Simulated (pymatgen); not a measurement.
# X-ray powder lines of ZnPS₃

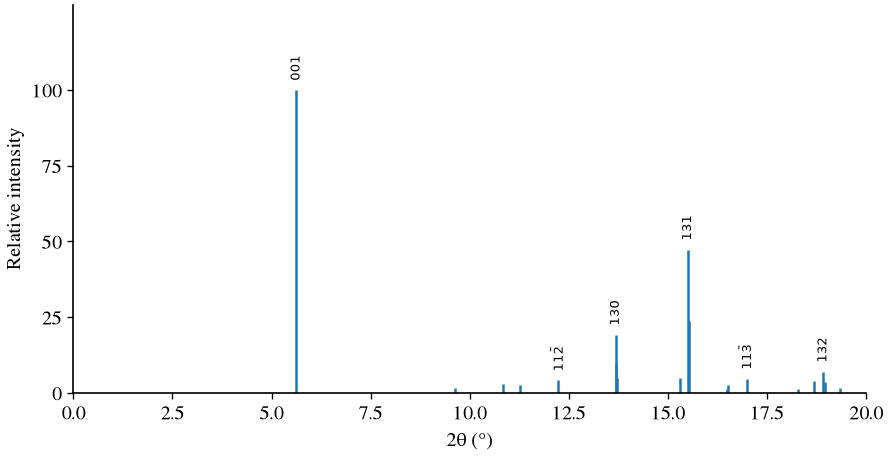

ZnPS₃, monoclinic, space group C2/m (No. 12); a = 6.011 Å, b = 10.410 Å, c = 7.493 Å and β = 105.4° (computed by DFT). This is a computed pattern, not a measured one: kinematic X-ray intensities for Mo Kα₁ radiation (0.7093 Å) from 0° to 20°, with B factors of 0.4 to 0.7 Å² and neutral spherical atoms. Lines under 1 % of the strongest are left out.

The strongest line is (001) at 2θ = 5.63°, which by Bragg's law belongs to a spacing of 7.225 Å. The next strongest, (131) at 15.50°, reaches 47 % of it. h + k is even for every line, because the cell is C-centred. (131) and (202̄) lie only 0.02° apart near 15.5°, so a laboratory diffractometer would show them as one peak.

The nine strongest lines:

```
2θ (°)  d (Å)   hkl  planes  relative intensity
  5.63  7.225   001       2                 100
 13.68  2.977   130       4                  19
 13.69  2.976  201̄       2                  10
 13.73  2.968   022       4                   5
 15.30  2.664   112       4                   5
 15.50  2.630   131       4                  47
 15.53  2.625  202̄       2                  24
 16.99  2.401  113̄       4                   5
 18.92  2.158   132       4                   7
```

Measured cost: 1.4 s on 1 thread of Arm Neoverse V1, shared host (pymatgen, X-ray powder pattern, ZnPS3).
